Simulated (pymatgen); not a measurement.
# LaCrGe₃: neutron powder diffraction

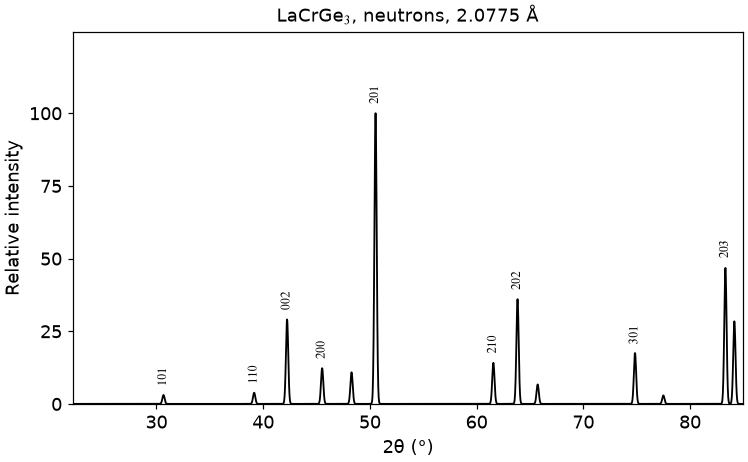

LaCrGe₃ (space group P6₃/mmc, No. 194), a = 6.200 Å and c = 5.766 Å. This is a computed pattern, not a measured one: kinematic neutron intensities for neutrons of 2.0775 Å from 0° to 85°, with B factors of 0.5 to 0.8 Å², nuclear scattering alone. Lines under 1 % of the strongest are left out. Each line is drawn as a peak 0.25° wide.

The strongest line is (201) at 2θ = 50.53°, which by Bragg's law belongs to a spacing of 2.434 Å. The next strongest, (203) at 83.31°, reaches 47 % of it. Towards low angles the pattern ends with (101) at 30.66°, from planes 3.930 Å apart. (201) gathers 12 equivalent planes, which helps it to its height in a powder. Five lines reach a fifth of the strongest: (002), (201), (202), (203) and (220).

The nine strongest lines:

| 2θ (°) | d (Å) | hkl | planes | relative intensity |
| --- | --- | --- | --- | --- |
| 42.24 | 2.883 | 002 | 2 | 29 |
| 45.52 | 2.685 | 200 | 6 | 12 |
| 48.28 | 2.540 | 102 | 12 | 11 |
| 50.53 | 2.434 | 201 | 12 | 100 |
| 61.57 | 2.030 | 210 | 12 | 14 |
| 63.83 | 1.965 | 202 | 12 | 36 |
| 74.84 | 1.709 | 301 | 12 | 17 |
| 83.31 | 1.563 | 203 | 12 | 47 |
| 84.15 | 1.550 | 220 | 6 | 28 |

Cost of the run (pymatgen, neutron powder pattern, LaCrGe3): 1.5 s of wall time on 1 thread of Arm Neoverse V1, shared host.
